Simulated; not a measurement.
# P3C2: a trial structure relaxed, part 2 of 3

Where does this trial cell of P3C2 go when cell and atoms are let free?

DFT PBE, scalar-relativistic, plane waves, PAW. The steps go on from the part before.

**4. Coarse relaxation**

input.yaml

```yaml
crystal:
  lattice:
    - [1.64022662, 0.94698528, 7.95266548]
    - [-1.64022662, 0.94698528, 7.95266548]
    - [0.0, -1.89397056, 7.95266548]
  atoms:
    - { symbol: P, position: [0.77941865, 0.77941865, 0.77941865] }
    - { symbol: P, position: [0.22058135, 0.22058135, 0.22058135] }
    - { symbol: P, position: [0.0, 0.0, 0.0] }
    - { symbol: C, position: [0.61191553, 0.61191553, 0.61191553] }
    - { symbol: C, position: [0.38808447, 0.38808447, 0.38808447] }
basis:
  ecutwfc: 420
kpoints:
  mp_grid: { grid: [6, 6, 6] }
hamiltonian:
  xc: pbe
scf:
  occupations: { method: gaussian, width: 0.1 }
  lower_state_search: "off"
output:
  forces: true
  stress: true
  eigenvalues: true
relax:
  adjacent_minimum: "off"
  f_tol: 0.04
  max_steps: 70
  cell: { stress_tol: 0.4 }
```

Started as:

```bash
$ dft run input.yaml --threads 1 --pin off --max-ram 2560MiB --backend cpu --events-out ev --progress --plain --runs-dir out
```

What it wrote:

```text
Warning: RAYON_NUM_THREADS=1 ignored (pool sized by the plan → 1); use --threads N
basis.fft_grid_basis auto: the FFT boxes are laid along the combinations [[1, 0, -1], [0, 1, -1], [0, 0, 1]] of the cell's own vectors, 3.280, 3.280 and 8.175 Å long. The dense box has 24×24×60 points. Along the cell's own vectors, as sized, it would have 60×60×60, 6.25 times as many. Of the 12 symmetry operations that the crystal satisfies within crystal.symmetry.tolerance (time reversal apart; of a slab, those that keep its plane) the dense box along the cell's own vectors carries 12, and the one as laid loses 8 of those. basis.fft_grid_basis: typed keeps the cell's own vectors: state it where this run's energies or levels are differenced outside the engine with another run's, or held beside a run that keeps those vectors.
Engine: dft, x86_64-unknown-linux-gnu
Pseudopotentials: kind: paw
Pseudopotential: P, paw, valence charge 5, recommended cutoff 420 eV (normal), P.paw
Pseudopotential: C, paw, valence charge 4, recommended cutoff 420 eV (normal), C.paw
Functional definition: PBE
  parameter kappa = 0.804
  parameter beta = 0.06672455060314922
  exchange = pbe_x(kappa = kappa, mu = beta*pi^2/3)
  correlation = pbe_c(beta = beta)
Crystal: 5 atoms, lattice volume = 74.116 Å³
Basis set: ecut = 420 eV, 1473 PW (Γ), FFT grids on a1−a3, a2−a3, a3, exchange–correlation on 48×48×120 points (8 copies of the dense FFT grid, shifted against one another)
Bands: 17, of which v1, the nominal top of the filled ones, is band 12 counted from 1 (11 counted from 0)
Symmetry: 12 space group operations
Space group: R-3m (ITA 166), of the structure as read, at distance tolerance 4.2e-5 Å
k-points: 32 of 216
Non-local potential: P, projectors of the file, l = 0: 2, l = 1: 2, l = 2: 2
Non-local potential: C, projectors of the file, l = 0: 2, l = 1: 2, l = 2: 1
PAW form: soft (Blöchl's): semilocal exchange-correlation on the pseudo side does not see the compensation charge
PAW one-centre angular grid: P, 110 points (default); XC on 64 Gauss nodes
PAW one-centre angular grid: C, 110 points (default); XC on 64 Gauss nodes
Initial density: superposition of atomic densities (neutral atoms: chi_scale 0, normalization atom), corrected by the library's trained network
Initial wavefunctions: pseudopotential atomic-orbital guess
Functional: x = pbe(κ = 0.804, μ = 0.2195149727645171), c = pbe(β = 0.06672455060314922)
SCF iter   1: F=—  HF=-2760.745815 eV  |F-HF|=—  |Δ(HF+E_count)|=         —  Δρ=3.70e-3  dr2=4.52e-2  ethr=1.77e-3  ⟨swp⟩=7.0  Hψ=3396  notcnv=0
preconditioner: auto → Kerker (q_TF=auto, 2.245 Å⁻¹)  [metal: Δε(μ)=0.015 eV  Ē_g=8.333 eV  σ=0.100 eV  W_gap=0.08  n_scr=10 (ndim 8)  ℏωp=20.7 eV  f_vac=0.000  D(μ)=2.24/eV (n_scr^D=16)]
SCF iter   2: F=—  HF=-2760.739775 eV  |F-HF|=—  |Δ(HF+E_count)|=   6.04e-3  Δρ=1.71e-3  dr2=7.46e-3  ethr=1.96e-4  ⟨swp⟩=1.6  Hψ=840  notcnv=0
SCF iter   3: F=—  HF=-2760.738903 eV  |F-HF|=—  |Δ(HF+E_count)|=   8.72e-4  Δρ=7.18e-4  dr2=1.61e-3  ethr=3.24e-5  ⟨swp⟩=1.6  Hψ=570  notcnv=0
SCF iter   4: F=—  HF=-2760.738677 eV  |F-HF|=—  |Δ(HF+E_count)|=   2.26e-4  Δρ=2.33e-4  dr2=6.14e-5  ethr=6.99e-6  ⟨swp⟩=2.3  Hψ=684  notcnv=0
SCF iter   5: F=—  HF=-2760.738679 eV  |F-HF|=—  |Δ(HF+E_count)|=   1.60e-6  Δρ=8.40e-5  dr2=8.54e-6  ethr=2.67e-7  ⟨swp⟩=2.5  Hψ=809  notcnv=0
SCF iter   6: F=—  HF=-2760.738679 eV  |F-HF|=—  |Δ(HF+E_count)|=   4.56e-7  Δρ=1.68e-5  dr2=3.38e-7  ethr=3.71e-8  ⟨swp⟩=2.2  Hψ=762  notcnv=0
SCF iter   7: F=-2760.738679 eV  HF=-2760.738679 eV  |F-HF|=5.78e-9  |Δ(HF+E_count)|=   1.28e-7  Δρ=3.97e-6  dr2=1.80e-8  ethr=4.35e-10  ⟨swp⟩=9.7  Hψ=3227  notcnv=0
SCF 1 converged in 7 iterations: F = -2760.738679 eV  dr2 = 1.80e-8
relax step   1: F+E_penalty+E_count = -2760.73867909 eV  Δ(F+E_penalty+E_count) = +0.000e0 eV  max|allowed force component| = 2.256e0 eV/Å  Δτ_max = 0.0000 Å  P = -25.954 GPa  Ω = 74.116 Å³  (7 SCF iters, dr2 threshold 1.00e-7 eV, accepted)
Crystal: 5 atoms, lattice volume = 64.553 Å³
Basis set: ecut = 420 eV, 1249 PW (Γ), FFT grids on a1−a3, a2−a3, a3, exchange–correlation on 48×48×120 points (8 copies of the dense FFT grid, shifted against one another)
Initial density: handed on by an earlier stage of this run
Initial wavefunctions: those handed on with the density
iter 1 solved again at ethr=1.31e-3 eV; its pass at ethr=3.10e-3 eV (dr2=3.01e-1 eV) is discarded
SCF iter   1: F=—  HF=-2762.562885 eV  |F-HF|=—  |Δ(HF+E_count)|=         —  Δρ=1.95e-2  dr2=3.03e-1  ethr=1.31e-3  ⟨swp⟩=1.0  Hψ=4187  notcnv=0
preconditioner: auto → none  [insulator: Δε(μ)=0.102 eV  Ē_g=9.471 eV  σ=0.100 eV  W_gap=0.51  n_scr=4 (ndim 8)  ℏωp=22.2 eV  f_vac=0.000  D(μ)=1.19/eV (n_scr^D=4)  ε∞_Penn≈6.5]
SCF iter   2: F=—  HF=-2762.496637 eV  |F-HF|=—  |Δ(HF+E_count)|=   6.62e-2  Δρ=5.16e-3  dr2=2.34e-2  ethr=1.31e-3  ⟨swp⟩=2.2  Hψ=934  notcnv=0
SCF iter   3: F=—  HF=-2762.493868 eV  |F-HF|=—  |Δ(HF+E_count)|=   2.77e-3  Δρ=1.24e-3  dr2=1.29e-3  ethr=1.02e-4  ⟨swp⟩=2.3  Hψ=800  notcnv=0
SCF iter   4: F=—  HF=-2762.493868 eV  |F-HF|=—  |Δ(HF+E_count)|=   7.06e-8  Δρ=5.36e-4  dr2=2.30e-4  ethr=5.63e-6  ⟨swp⟩=2.3  Hψ=745  notcnv=0
SCF iter   5: F=—  HF=-2762.493872 eV  |F-HF|=—  |Δ(HF+E_count)|=   4.01e-6  Δρ=1.28e-4  dr2=5.57e-6  ethr=1.00e-6  ⟨swp⟩=2.0  Hψ=666  notcnv=0
SCF iter   6: F=-2762.493874 eV  HF=-2762.493874 eV  |F-HF|=2.08e-8  |Δ(HF+E_count)|=   2.41e-6  Δρ=2.12e-5  dr2=1.86e-7  ethr=2.17e-9  ⟨swp⟩=7.4  Hψ=2866  notcnv=0
SCF 2 converged in 6 iterations: F = -2762.493874 eV  dr2 = 1.86e-7
relax step   2: F+E_penalty+E_count = -2762.49387417 eV  Δ(F+E_penalty+E_count) = -1.755e0 eV  max|allowed force component| = 1.215e0 eV/Å  Δτ_max = 0.0979 Å  P = -16.707 GPa  Ω = 64.553 Å³  energy of the carried Pulay correction = +8.728e-3 eV  (6 SCF iters, dr2 threshold 5.00e-7 eV, accepted)
Crystal: 5 atoms, lattice volume = 57.573 Å³
Basis set: ecut = 420 eV, 1099 PW (Γ), FFT grids on a1−a3, a2−a3, a3, exchange–correlation on 48×48×120 points (8 copies of the dense FFT grid, shifted against one another)
iter 1 solved again at ethr=9.74e-4 eV; its pass at ethr=3.10e-3 eV (dr2=2.24e-1 eV) is discarded
SCF iter   1: F=—  HF=-2763.238191 eV  |F-HF|=—  |Δ(HF+E_count)|=         —  Δρ=1.92e-2  dr2=2.26e-1  ethr=9.74e-4  ⟨swp⟩=1.0  Hψ=4064  notcnv=0
preconditioner: auto → none  [metal: Δε(μ)=0.034 eV  Ē_g=10.514 eV  σ=0.100 eV  W_gap=0.19  n_scr=4 (ndim 8)  ℏωp=23.5 eV  f_vac=0.000  D(μ)=1.73/eV (n_scr^D=4)]
SCF iter   2: F=—  HF=-2763.180362 eV  |F-HF|=—  |Δ(HF+E_count)|=   5.78e-2  Δρ=5.30e-3  dr2=1.55e-2  ethr=9.74e-4  ⟨swp⟩=2.2  Hψ=952  notcnv=0
SCF iter   3: F=—  HF=-2763.178163 eV  |F-HF|=—  |Δ(HF+E_count)|=   2.20e-3  Δρ=1.48e-3  dr2=2.02e-3  ethr=6.75e-5  ⟨swp⟩=2.5  Hψ=818  notcnv=0
SCF iter   4: F=—  HF=-2763.178018 eV  |F-HF|=—  |Δ(HF+E_count)|=   1.45e-4  Δρ=6.17e-4  dr2=1.72e-4  ethr=8.80e-6  ⟨swp⟩=2.0  Hψ=684  notcnv=0
SCF iter   5: F=—  HF=-2763.178043 eV  |F-HF|=—  |Δ(HF+E_count)|=   2.44e-5  Δρ=1.27e-4  dr2=4.04e-6  ethr=7.47e-7  ⟨swp⟩=2.3  Hψ=767  notcnv=0
SCF iter   6: F=-2763.178045 eV  HF=-2763.178045 eV  |F-HF|=2.18e-8  |Δ(HF+E_count)|=   2.20e-6  Δρ=1.63e-5  dr2=1.20e-7  ethr=2.17e-9  ⟨swp⟩=6.9  Hψ=2813  notcnv=0
SCF 3 converged in 6 iterations: F = -2763.178045 eV  dr2 = 1.20e-7
relax step   3: F+E_penalty+E_count = -2763.17804492 eV  Δ(F+E_penalty+E_count) = -6.842e-1 eV  max|allowed force component| = 1.842e-1 eV/Å  Δτ_max = 0.0731 Å  P = -0.191 GPa  Ω = 57.573 Å³  energy of the carried Pulay correction = +1.590e-2 eV  (6 SCF iters, dr2 threshold 5.00e-7 eV, accepted)
[... from here on, the SCF cycles and remarks between the steps are left out ...]
relax step   4: F+E_penalty+E_count = -2763.31366552 eV  Δ(F+E_penalty+E_count) = -1.356e-1 eV  max|allowed force component| = 2.284e-1 eV/Å  Δτ_max = 0.0793 Å  P = +5.634 GPa  Ω = 57.166 Å³  energy of the carried Pulay correction = +1.634e-2 eV  (6 SCF iters, dr2 threshold 5.00e-7 eV, accepted)
relax step   5: F+E_penalty+E_count = -2763.37311349 eV  Δ(F+E_penalty+E_count) = -5.945e-2 eV  max|allowed force component| = 1.513e-1 eV/Å  Δτ_max = 0.0887 Å  P = +3.154 GPa  Ω = 59.943 Å³  energy of the carried Pulay correction = +1.338e-2 eV  (6 SCF iters, dr2 threshold 5.00e-7 eV, accepted)
relax step   6: F+E_penalty+E_count = -2763.39779336 eV  Δ(F+E_penalty+E_count) = -2.468e-2 eV  max|allowed force component| = 4.013e-1 eV/Å  Δτ_max = 0.0120 Å  P = -0.615 GPa  Ω = 61.958 Å³  energy of the carried Pulay correction = +1.131e-2 eV  (6 SCF iters, dr2 threshold 5.00e-7 eV, accepted)
relax step   7: F+E_penalty+E_count = -2763.44635594 eV  Δ(F+E_penalty+E_count) = -4.856e-2 eV  max|allowed force component| = 4.312e-1 eV/Å  Δτ_max = 0.0819 Å  P = -0.633 GPa  Ω = 64.833 Å³  energy of the carried Pulay correction = +8.455e-3 eV  (6 SCF iters, dr2 threshold 5.00e-7 eV, accepted)
relax step   8: F+E_penalty+E_count = -2763.58081018 eV  Δ(F+E_penalty+E_count) = -1.345e-1 eV  max|allowed force component| = 6.425e-1 eV/Å  Δτ_max = 0.0597 Å  P = +0.117 GPa  Ω = 66.894 Å³  energy of the carried Pulay correction = +6.481e-3 eV  (6 SCF iters, dr2 threshold 5.00e-7 eV, accepted)
relax step   9: F+E_penalty+E_count = -2763.79011001 eV  Δ(F+E_penalty+E_count) = -2.093e-1 eV  max|allowed force component| = 6.951e-1 eV/Å  Δτ_max = 0.0851 Å  P = +1.654 GPa  Ω = 68.577 Å³  energy of the carried Pulay correction = +4.912e-3 eV  (6 SCF iters, dr2 threshold 5.00e-7 eV, accepted)
relax step  10: F+E_penalty+E_count = -2763.97842456 eV  Δ(F+E_penalty+E_count) = -1.883e-1 eV  max|allowed force component| = 4.201e-1 eV/Å  Δτ_max = 0.0980 Å  P = +3.500 GPa  Ω = 70.561 Å³  energy of the carried Pulay correction = +3.109e-3 eV  (7 SCF iters, dr2 threshold 5.00e-7 eV, accepted)
relax step  11: F+E_penalty+E_count = -2764.14212291 eV  Δ(F+E_penalty+E_count) = -1.637e-1 eV  max|allowed force component| = 5.865e-2 eV/Å  Δτ_max = 0.1940 Å  P = -0.034 GPa  Ω = 72.790 Å³  energy of the carried Pulay correction = +1.142e-3 eV  (8 SCF iters, dr2 threshold 5.00e-7 eV, accepted)
relax step  12: F+E_penalty+E_count = -2764.20677540 eV  Δ(F+E_penalty+E_count) = -6.465e-2 eV  max|allowed force component| = 6.347e-1 eV/Å  Δτ_max = 0.1184 Å  P = -1.883 GPa  Ω = 70.108 Å³  energy of the carried Pulay correction = +3.517e-3 eV  (7 SCF iters, dr2 threshold 5.00e-7 eV, accepted)
relax step  13: F+E_penalty+E_count = -2764.33514620 eV  Δ(F+E_penalty+E_count) = -1.284e-1 eV  max|allowed force component| = 4.359e-1 eV/Å  Δτ_max = 0.1266 Å  P = -2.670 GPa  Ω = 68.262 Å³  energy of the carried Pulay correction = +5.203e-3 eV  (7 SCF iters, dr2 threshold 5.00e-7 eV, accepted)
relax step  14: F+E_penalty+E_count = -2764.46176911 eV  Δ(F+E_penalty+E_count) = -1.266e-1 eV  max|allowed force component| = 2.430e-1 eV/Å  Δτ_max = 0.1295 Å  P = -1.653 GPa  Ω = 65.570 Å³  energy of the carried Pulay correction = +7.743e-3 eV  (8 SCF iters, dr2 threshold 5.00e-7 eV, accepted)
relax step  15: F+E_penalty+E_count = -2764.55836715 eV  Δ(F+E_penalty+E_count) = -9.660e-2 eV  max|allowed force component| = 4.666e-2 eV/Å  Δτ_max = 0.1580 Å  P = +0.288 GPa  Ω = 62.601 Å³  energy of the carried Pulay correction = +1.066e-2 eV  (7 SCF iters, dr2 threshold 5.00e-7 eV, accepted)
relax step  16: F+E_penalty+E_count = -2764.55823100 eV  Δ(F+E_penalty+E_count) = +1.362e-4 eV  max|allowed force component| = 1.174e-2 eV/Å  Δτ_max = 0.0115 Å  P = -0.356 GPa  Ω = 62.754 Å³  energy of the carried Pulay correction = +1.051e-2 eV  (6 SCF iters, dr2 threshold 1.36e-7 eV, accepted)
relax step  17: F+E_penalty+E_count = -2764.55813923 eV  Δ(F+E_penalty+E_count) = +9.177e-5 eV  max|allowed force component| = 2.915e-2 eV/Å  Δτ_max = 0.0078 Å  P = -0.135 GPa  Ω = 62.843 Å³  energy of the carried Pulay correction = +1.042e-2 eV  (6 SCF iters, dr2 threshold 5.00e-7 eV, rejected (line search))
relax step  18: F+E_penalty+E_count = -2764.55866234 eV  Δ(F+E_penalty+E_count) = -4.313e-4 eV  max|allowed force component| = 1.606e-2 eV/Å  Δτ_max = 0.0050 Å  P = -0.131 GPa  Ω = 62.565 Å³  energy of the carried Pulay correction = +1.070e-2 eV  (7 SCF iters, accepted)
Basis set: ecut = 420 eV, 1223 PW (Γ), FFT grids on a1−a3, a2−a3, a3, exchange–correlation on 40×40×120 points (8 copies of the dense FFT grid, shifted against one another)
Initial wavefunctions: pseudopotential atomic-orbital guess (no wavefunctions were taken with the density)
iter 1 solved again at ethr=2.26e-6 eV; its pass at ethr=3.10e-3 eV (dr2=5.20e-4 eV) is discarded
SCF iter   1: F=—  HF=-2764.560153 eV  |F-HF|=—  |Δ(HF+E_count)|=         —  Δρ=3.47e-4  dr2=9.28e-6  ethr=2.26e-6  ⟨swp⟩=3.3  Hψ=4884  notcnv=0
preconditioner: auto → none  [metal: Δε(μ)=0.068 eV  Ē_g=10.469 eV  σ=0.100 eV  W_gap=0.36  n_scr=6 (ndim 8)  ℏωp=22.5 eV  f_vac=0.000  D(μ)=1.71/eV (n_scr^D=6)]
SCF iter   2: F=—  HF=-2764.560214 eV  |F-HF|=—  |Δ(HF+E_count)|=   6.12e-5  Δρ=1.78e-4  dr2=2.21e-6  ethr=4.04e-8  ⟨swp⟩=2.5  Hψ=933  notcnv=0
SCF iter   3: F=—  HF=-2764.560230 eV  |F-HF|=—  |Δ(HF+E_count)|=   1.61e-5  Δρ=1.04e-5  dr2=5.37e-7  ethr=9.61e-9  ⟨swp⟩=2.0  Hψ=914  notcnv=0
SCF iter   4: F=—  HF=-2764.560230 eV  |F-HF|=—  |Δ(HF+E_count)|=   3.22e-8  Δρ=3.37e-6  dr2=8.05e-9  ethr=2.33e-9  ⟨swp⟩=1.2  Hψ=561  notcnv=0
iter 5 did not close the SCF: its close was put off for the readings that it lacked (scf_convergence_deferred on its scf_iter line)
SCF iter   5: F=-2764.560230 eV  HF=-2764.560230 eV  |F-HF|=5.46e-11  |Δ(HF+E_count)|=   2.26e-9  Δρ=1.09e-6  dr2=5.49e-10  ethr=3.50e-11  ⟨swp⟩=2.0  Hψ=773  notcnv=0
SCF iter   6: F=-2764.560230 eV  HF=-2764.560230 eV  |F-HF|=1.77e-11  |Δ(HF+E_count)|=  3.27e-10  Δρ=3.09e-7  dr2=5.71e-11  ethr=2.39e-12  ⟨swp⟩=4.0  Hψ=2412  notcnv=0
SCF 19 converged in 6 iterations: F = -2764.560230 eV  dr2 = 5.71e-11
relax step  19: F+E_penalty+E_count = -2764.56023025 eV  Δ(F+E_penalty+E_count) = -1.568e-3 eV  max|allowed force component| = 1.771e-2 eV/Å  Δτ_max = 0.0000 Å  P = -0.115 GPa  Ω = 62.565 Å³  stress off target by 3.30e-1 GPa  SCF on the basis re-selected at this cell (its energy is not comparable with the rows above)  (6 SCF iters)
basis re-selected at this cell: Δ(F+E_penalty+E_count) = -1.568e-3 eV, ΔP = +0.016 GPa vs the last step (what re-selecting the basis moved, of the pressure what is left beyond the Pulay correction that the steps carried, after the strain that the cell walked since its last selection, with what the two solves' SCF thresholds leave and, on support functions, any second-order correction that the steps lacked; it is no measure of the basis error at this ecutwfc). The dense FFT grid was sized anew with the basis: this SCF ran on 20×20×60 points, the steps before it on 24×24×60, so part of this shift can come from that change (see relax.cell in the input reference). This SCF's stress stands 3.30e-1 GPa from its target on what of the cell is left free (relax.cell.stress_tol is 4.00e-1 GPa) and its largest allowed force component is 1.77e-2 eV/Å (relax.f_tol is 4.00e-2 eV/Å): within both
SCF converged after 6 iterations
Free energy (F): -2764.560230 eV
Harris-Foulkes:  -2764.560230 eV  (|F-HF|=1.77e-11)
Internal energy: -2764.551700 eV  (E = F + TS)
E sigma→0 (E₀):  -2764.555965 eV
Entropy (-TS):   -0.008530 eV (-1.706 meV/atom)
Fermi energy:    9.690214 eV
--- Per-component energies (eV) ---
  E_band       = 51.097456
  E_kinetic    = 390.162253
  E_local      = -409.559839  (includes V_loc(G=0)·N_el)
  E_nonlocal   = 154.104385
  E_hartree    = 126.228539
  E_xc         = -280.452469
  E_vxc        = -301.457564  (∫ρ·V_xc dr)
  E_paw        = -1905.307135  (= ΣΔE_a)
  E_vpaw       = -34.608781  (= ΣTr[D̂ρ^β])
  E_aug_tail   = 0.000025  (compensation charges beyond the density's cutoff)
  E_ewald      = -839.727458
  E_smearing   = -0.008530  (= −TS)
  E_closure    = -0.000000  (closes the sum)
  Σ components = -2764.560230   (vs F -2764.560230, Δ=0.00e0)
--- Forces (eV/Å), atoms counted from 1 ---
  atom   1  P      0.00000000     0.00000000    -0.01771066
  atom   2  P      0.00000000    -0.00000000     0.01771066
  atom   3  P     -0.00000000     0.00000000    -0.00000000
  atom   4  C      0.00000000     0.00000000    -0.01622840
  atom   5  C     -0.00000000    -0.00000000     0.01622840
  max |Σ_I F_I| component: 1.85e-17 eV/Å
--- Stress (GPa, compression-positive) ---
       -0.329735      -0.000000      -0.000000
       -0.000000      -0.329735       0.000000
       -0.000000       0.000000       0.313659
  P = ⅓ Tr σ = -0.1153 GPa (-1.153 kbar)
--- Band table (eV; the first three rows and the last of 32) ---
  k-point 0: bands = ["-8.7757", "-8.0488", "-2.9725", "1.0425", "2.8852", "6.7106", "6.7106", "6.7993", "6.7993", "9.0438", "9.4156", "13.5432", "13.5432", "13.7266", "14.2264", "14.2264", "14.8398"]
  k-point 1: bands = ["-8.2130", "-7.5069", "-2.3833", "1.5125", "3.4812", "4.2454", "4.4759", "5.8906", "6.0792", "9.0951", "9.9700", "11.4963", "11.9939", "13.5205", "13.6471", "14.5780", "14.8101"]
  k-point 2: bands = ["-6.5696", "-5.9377", "-0.7065", "0.0968", "0.6551", "3.1477", "4.7650", "5.0150", "5.1638", "7.0084", "8.7092", "9.7052", "10.8994", "12.1114", "12.4744", "12.6180", "14.8844"]
  k-point 31: bands = ["-8.7563", "-8.0819", "-2.8150", "0.2607", "4.6239", "6.2615", "6.7092", "6.7092", "6.8004", "6.8004", "11.7211", "13.3224", "13.4728", "13.4728", "14.5666", "14.5666", "14.6830"]
--- Relaxed structure (18 steps of the walk, 17 accepted, 1 SCFs on fresh bases) ---
  F+E_penalty+E_count = -2764.56023025 eV   max|allowed force component| = 1.771e-2 eV/Å   (the final SCF, on the basis selected at the relaxed cell)
  cell:  # Å, volume = 62.5646 Å³
    - [1.4457033634587513, 0.8346772260612569, 8.641317898877567]
    - [-1.4457033634587513, 0.8346772260612569, 8.641317898877567]
    - [-9.274562255797627e-33, -1.6693544521225134, 8.641317898877567]
  atoms:
    - { symbol: P, position: [0.7865781663127293, 0.7865781663127293, 0.7865781663127293] }
    - { symbol: P, position: [0.21342183368727025, 0.21342183368727025, 0.21342183368727022] }
    - { symbol: P, position: [4.071780080067002e-19, 4.0717800800669994e-19, 4.071780080066996e-19] }
    - { symbol: C, position: [0.5722688264631313, 0.5722688264631313, 0.5722688264631313] }
    - { symbol: C, position: [0.4277311735368685, 0.4277311735368685, 0.42773117353686857] }
```

It took 2.1 min on 1 thread of Intel Xeon at 2.50GHz (Skylake/Cascade Lake), shared host; peak memory 0.38 GiB.

The steps of the relaxation:

```
step  energy from step 1 (eV/cell)  largest force component (eV/Å)  pressure (GPa)  volume (Å³)
   1                        0.0000                          2.2556          -25.95        74.12
   2                       -1.7552                          1.2149          -16.71        64.55
   3                       -2.4394                          0.1842           -0.19        57.57
   4                       -2.5750                          0.2284            5.63        57.17
   5                       -2.6344                          0.1513            3.15        59.94
   6                       -2.6591                          0.4013           -0.62        61.96
   7                       -2.7077                          0.4312           -0.63        64.83
   8                       -2.8421                          0.6425            0.12        66.89
   9                       -3.0514                          0.6951            1.65        68.58
  10                       -3.2397                          0.4201            3.50        70.56
  11                       -3.4034                          0.0587           -0.03        72.79
  12                       -3.4681                          0.6347           -1.88        70.11
  13                       -3.5965                          0.4359           -2.67        68.26
  14                       -3.7231                          0.2430           -1.65        65.57
  15                       -3.8197                          0.0467            0.29        62.60
  16                       -3.8196                          0.0117           -0.36        62.75
  17                       -3.8195                          0.0291           -0.14        62.84
  18                       -3.8200                          0.0161           -0.13        62.56
  19                       -3.8216                          0.0177           -0.12        62.56
```

Step 1 is the start. Step 19 repeats the geometry before it on a plane-wave basis chosen anew for that cell, so its energy need not be comparable with the rows above. Step 17 was tried and not accepted.

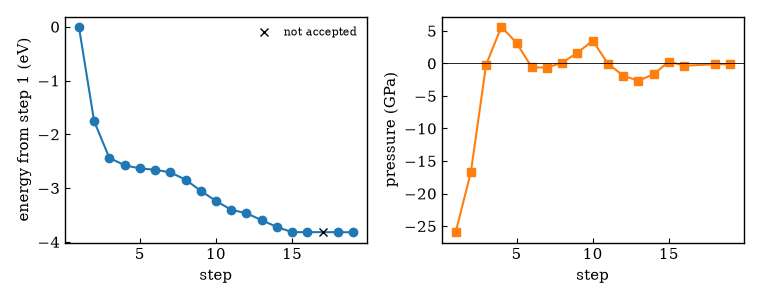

Energy and pressure along the relaxation.

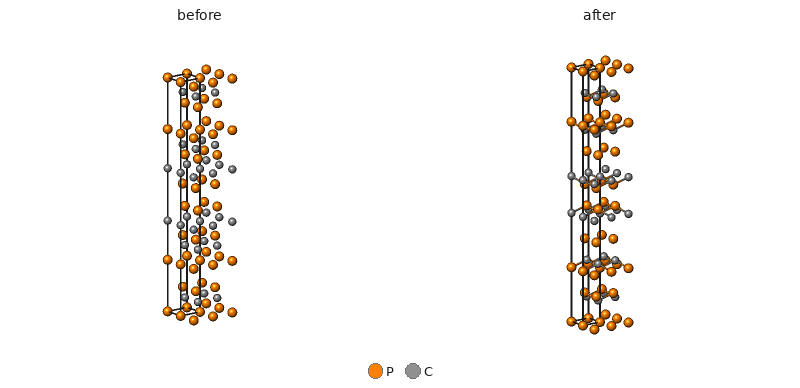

Before and after, at one scale.

Lengths and angles in the start's conventional setting:

|  | before | after | change |
| --- | --- | --- | --- |
| a (Å) | 3.280 | 2.891 | -11.9 % |
| b (Å) | 3.280 | 2.891 | -11.9 % |
| c (Å) | 23.858 | 25.924 | +8.7 % |
| volume (Å³/atom) | 14.82 | 12.51 | -15.6 % |
| shortest distance (Å) | 2.301 | 1.796 | -22.0 % |
| space group (0.01 Å) | R-3m | R-3m | same |

Forces and stress were held to the start's 12 operations: a distortion of lower symmetry was not tested.

(Part 2 of 3 ends here.)
